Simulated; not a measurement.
# CdS (P6_3mc): Cd_i (6-fold void), q = 0, part 2 of 2

How does the lattice of CdS (P6_3mc) respond to Cd_i (6-fold void) at charge 0, and which states lie at the filling edge? The model is a cell of 72 host atoms with 1 Cd put in.

Plane-wave PAW DFT, r2SCAN; relaxation and single points of a defect supercell.

So far: The structure; Geometry, r2SCAN.

### Step 3. Single point

Level of this step: plane-wave PAW DFT, r2SCAN; single point of a neutral defect supercell on the structure relaxed with r2SCAN; PAW set soft_1.

The relaxed structure is kept and the sampling changed to a 2×2×2 shifted mesh. This run also reports how far each state near the gap is spread.

The sampling is now a 2×2×2 shifted mesh.

q0.point/input.yaml

```yaml
crystal:
  checkpoint: "../q0.relax.run"
  host: checkpoint
basis:
  ecutwfc: 500
  xc_grid: 2
hamiltonian:
  xc: r2scan
  pseudopotentials: { kind: paw, paw: { folder: soft_1 } }
kpoints:
  mp_grid: { grid: [2, 2, 2], shift: [0.5, 0.5, 0.5] }
scf:
  occupations: { method: fermi_dirac, width: 0.01 }
  max_iter: 60
output:
  forces: true
  eigenvalues: true
  charged_corrections:
    epsilon: [6.29, 6.29, 6.38]
    static_epsilon: [9.82, 9.82, 10.49]
    defect_position: [0.278919, 0.721081, 0.09425]
  eigenstates: { localisation: true }
  populations: true
  band_densities: [{ bands: [v1, v1] }, { bands: [c1, c1] }]
  write_density: true
  write_potential: true
  volumetric_format: npy
checkpoint:
  read: "../q0.relax.run"
  write: "../q0.point.run"
  compress: false
  write_wavefunctions: false
  write_every: 100000
```

Launch:

```sh
> dft run input.yaml --threads 32 --pin off --max-ram 56524MiB --backend cuda --events-out ev --progress --plain --runs-dir out --max-vram 78GiB
```

Numbers of over 12 decimals in the logs are rounded to 6 here.

Output:

```text
[...]
crystal.checkpoint: the structure is that of <dir>, a `relax` run, at its step 9: its result, under r2scan at a charge of 0 e; 73 atoms read, 0 with a starting moment; crystal.structure_sha256 for this input is
[...]
Crystal: 73 atoms, lattice volume = 1829.073 Å³
Basis set: ecut = 500 eV, 46549 PW (Γ), exchange–correlation on 192×192×200 points (8 copies of the dense FFT grid, shifted against one another)
Bands: 574, of which v1, the nominal top of the filled ones, is band 478 counted from 1 (477 counted from 0)
Symmetry: 1 space group operations
[...]
k-points: 4 of 8 (time reversal used)
[...]
Stability of the state it starts from, as read at its close in the unpolarized treatment: not read negative (Ritz values of 1 − χ₀K, real part plus size of imaginary part, from 0.92 to 1.1, by its mixing steps under no symmetry)
[...]
SCF iter   7: F=-338590.184598 eV  HF=-338590.184598 eV  |F-HF|=4.42e-9  |Δ(HF+E_count)|=   2.29e-8  Δρ=9.21e-7  dr2=2.19e-8  dr2_τ=1.03e-9  ethr=1.05e-11  ⟨swp⟩=18.0  Hψ=30361  notcnv=0
SCF 1 converged in 7 iterations: F = -338590.184598 eV  dr2 = 2.19e-8
[...]
SCF converged after 7 iterations
[...]
--- Löwdin populations: 73 sites ---
  site symbol       q [e]
     0     Cd     18.7007
     1     Cd     18.7031
  [... 6 atoms left out ...]
     8     Cd     18.7219
     9     Cd     18.7515
  [... 1 atom left out ...]
    11      S      7.1280
  [... 4 atoms left out ...]
    16     Cd     18.7217
  [... 5 atoms left out ...]
    22      S      7.1143
  [... 10 atoms left out ...]
    33     Cd     18.7507
  [... 6 atoms left out ...]
    40     Cd     18.7222
    41     Cd     18.7514
  [... 1 atom left out ...]
    43      S      7.1281
  [... 28 atoms left out ...]
    72     Cd     19.4774
  spilling = 0.007149 (of n_electrons = 956.000000)
--- Band densities, each state counted as filled ---
  window                                       electrons  max residual (eV)  cut levels
  bands: [v1, v1]                               2.000000             2.6e-9           0
  bands: [c1, c1]                               2.000000             1.9e-4           0
```

Run time: 8.1 s. Hardware: 1 × NVIDIA GB200 with 32 threads of Arm Neoverse V2, shared host; peak memory 4.2 GiB; 84 s of CPU time.

The column dr2 measures how far the density is from self-consistency, as an energy; F and HF (Harris–Foulkes) agree once it is small.

Under r2SCAN at a 2×2×2 shifted mesh the largest force component on this structure is 0.10 eV/Å.

States next to the filling edge at the first k-point, on the run's own zero (eigenstates.tsv). The participation number counts the atoms that a state is spread over, of 73; bands count from 0.

```csv
spin,band,energy (eV),occupation,participation,largest share on,share
both,472,6.101,2.00,46.7,S71,0.04
both,473,6.122,2.00,45.9,S24,0.04
both,474,6.134,2.00,48.9,S40,0.04
both,475,6.277,2.00,51.0,S55,0.03
both,476,6.316,2.00,50.0,S24,0.03
both,477,8.190,2.00,8.7,Cd73,0.29
both,478,9.297,0.00,69.7,Cd73,0.03
both,479,9.742,0.00,57.3,Cd33,0.04
both,480,9.823,0.00,51.1,Cd9,0.05
both,481,10.035,0.00,40.0,Cd41,0.06
both,482,10.119,0.00,40.6,Cd10,0.08
```

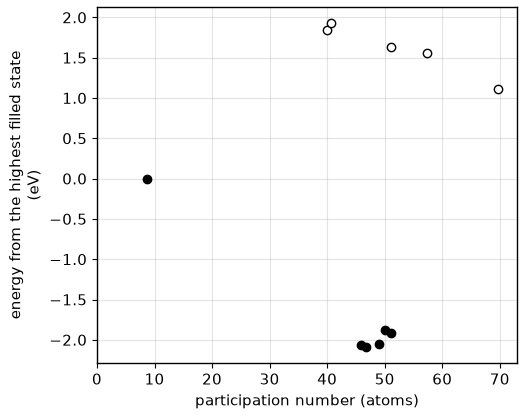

States next to the filling edge at the first k-point: energy against spread. Filled marks are occupied, open marks empty.

Under r2SCAN at the first k-point of a 2×2×2 shifted mesh, the highest filled state is spread over 9 of 73 atoms, and the lowest empty one, 1.11 eV above it, is spread over 70 of 73 atoms.

Valence electrons by atom (Löwdin), nearest atoms first, with the excess over far atoms of the same element, which can also hold differences between inequivalent host sites (the log counts sites from 0):

```csv
atom,distance from the centre (Å),electrons,excess
Cd73,1.17,19.477,0.776
Cd10,2.50,18.751,0.050
Cd17,2.51,18.722,0.020
Cd42,2.51,18.751,0.050
S23,2.57,7.114,-0.002
S12,2.58,7.128,0.012
S44,2.59,7.128,0.012
Cd34,3.85,18.751,0.049
```

From the caveats of place-levels on the r2SCAN run of this state at a 2×2×2 shifted mesh, each cut to its opening words:

- charge 0: its displacements don't fall off away from the defect: farther atoms stand 0.045 Å off the host's places

### Step 4. Summary of results

| Item | Value |
| --- | --- |
| charge | 0 |
| total moment | none, the run has no spin polarisation |
| energy gained in the first finished relaxation of this state as set up | 3.71 eV, from the start as set up |
| largest displacement from the places given at the start | 1.16 Å |
| neighbours of Cd73 | S 2.82, S 2.82, S 2.82, Cd 2.84, Cd 2.84, Cd 2.85 Å |
| highest filled state at the first k-point | spread over 9 of 73 atoms |
| lowest empty state at the first k-point | 1.11 eV above it, spread over 70 of 73 atoms |

**Reading.** At charge 0 the cell relaxes by 3.71 eV from its start (a figure that depends in part on that start) in its first finished relaxation; after the last one (r2SCAN) atoms stand up to 1.16 Å from the places given at the start; at the first k-point the highest filled state is spread over 9 of 73 atoms and the lowest empty one lies 1.11 eV above it. place-levels (r2SCAN) holds charge 0 at 0 μB, and puts (+1/0) at 1.70 eV (no change of the lowest state) and (0/−1) at 1.65 eV (with band filling) (no change of the lowest state) above the valence top, with a gap of 1.63 eV. The energy fell by 3.715 eV from the randomly displaced start; against the sites as typed, Cd73 ends farthest off, by 1.16 Å, once the mean shift is taken out. Cd73 ends 1.17 Å from where it was put, so the defect's name tells the start alone. What this leaves open: r2SCAN makes the gap too small and tends to spread out bound carriers; spin–orbit coupling, which can matter with heavy atoms, is left out.

[Logs are printed without paths, hosts, clocks, repeated set-up lines and the standing remarks that a program may print on its own settings, such as how far it seeks lower states.]

[Hosts, paths, dates, database ids (printed as entryN), source tags and the programs' standing remarks are cut or masked in the printed files.]

[A defect's name tells the site on which it was built; relaxed atoms can leave that site.]

[For some hosts the program warned that the k-mesh of the response run may be too coarse for force constants and the static dielectric constant; such warnings are not shown here.]
